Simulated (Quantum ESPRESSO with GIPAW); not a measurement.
# Chemical-shift anisotropy of ¹⁹F in K₂ZrF₆

K₂ZrF₆ in the orthorhombic space group Cmcm. The magnetic shielding tensors come from a GIPAW calculation (PBEsol, Quantum ESPRESSO), after the atoms had been relaxed in the given cell. A straight line, fitted to 14 measured shifts of other solids with a scatter of 7.1 ppm, turns shielding into shift; the zero is CFCl₃. The plot shows what one of the F sites, F(3), would give in a powder that doesn't spin, from the shielding tensor alone; couplings to other nuclei are left out, and 6.7 ppm of broadening is added. The tensor is scaled by the slope of the line, as the shift is.

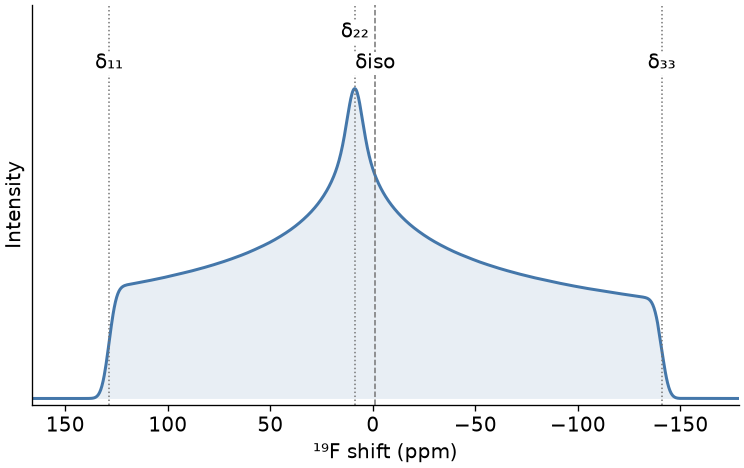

F(3) has one Zr and four K at 2.04 to 2.92 Å. The pattern's two ends give δ₁₁ = 128.7 ppm and δ₃₃ = −140.8 ppm, its peak δ₂₂ = 8.8 ppm. The span is 269.5 ppm. Fast spinning at the magic angle would gather all this into one line at the mean, −1.1 ppm. The most shielded direction (δ₃₃) points along the short bond to Zr.

Measured cost of this study's runs, whether or not they are used above (PBEsol, K2ZrF6, 18 atoms, k-mesh 3×3×2, cutoff 55 Ry), all on 8 MPI ranks of Arm Neoverse V1, shared host:

| program | run | wall time |
| --- | --- | --- |
| Quantum ESPRESSO's pw.x | SCF | 58 s |
| Quantum ESPRESSO's gipaw.x | NMR shieldings | 12 min |

Each time is that of one step. Some steps read the files of earlier runs, which need not all be listed here.

[This study's Quantum ESPRESSO runs used a patched development version (8.0dev).]
